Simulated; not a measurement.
# Free energy of Si against volume

Si in the cubic space group Fd3̄m. Phonons at six volumes (LDA) give the vibrational free energy that is added to the static energy. Triangles mark the minima; the curves are shifted so that they don't overlap.

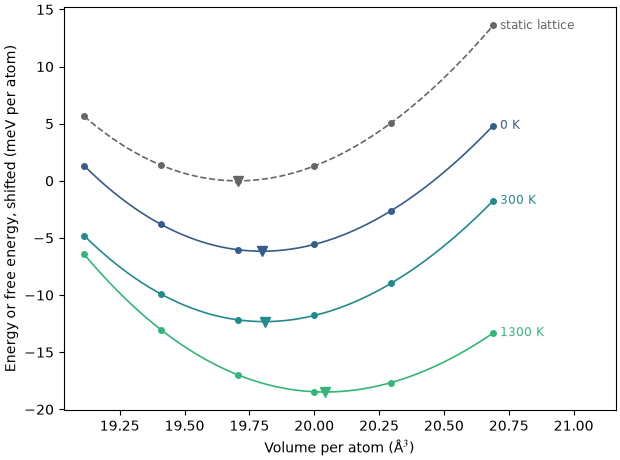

Zero-point vibrations alone move the best volume from 19.71 to 19.80 Å³ per atom, by 0.46 %. At 1300 K the minimum lies at 20.04 Å³, 1.2 % above that at 0 K. Where phonons soften on expansion, a larger volume gains entropy, and with temperature that outweighs the elastic cost.

The crystal structure behind this run, an ordinary form of Si, was measured under non-ambient conditions.

Values given without a source come from calculations.

The run (DFPT phonons, LDA, Si, 2 atoms, k-mesh 12×12×12, cutoff 420 eV, q-mesh 4×4×4) took 1.7 min on 4 threads of Arm Neoverse N1, shared host.
